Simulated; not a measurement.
# Which axis? Three views of EuVO₄

EuVO₄ (space group I4₁/a, No. 88), a = 5.075 Å and c = 11.335 Å. Cell and atoms were relaxed with PBEsol.

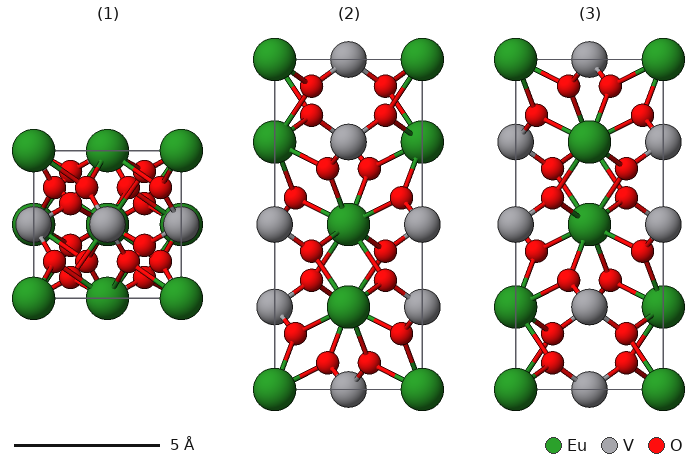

## Questions

1. Which panel looks down c?

## Answers

1. Panel (1). Down c the outline of a tetragonal cell is a square, 5.08 Å on a side. The other two show rectangles of 5.08 by 11.33 Å.

Atoms that lie behind one another merge in such a view: the 39 balls drawn show at 31 places down a, 31 places down b and 25 places down c.

Run time: 11 min on 8 threads of Arm Neoverse N1, shared host (cell relaxation, PBEsol, spin-polarised, EuVO4, 12 atoms, k-mesh 10×10×10, cutoff 420 eV).
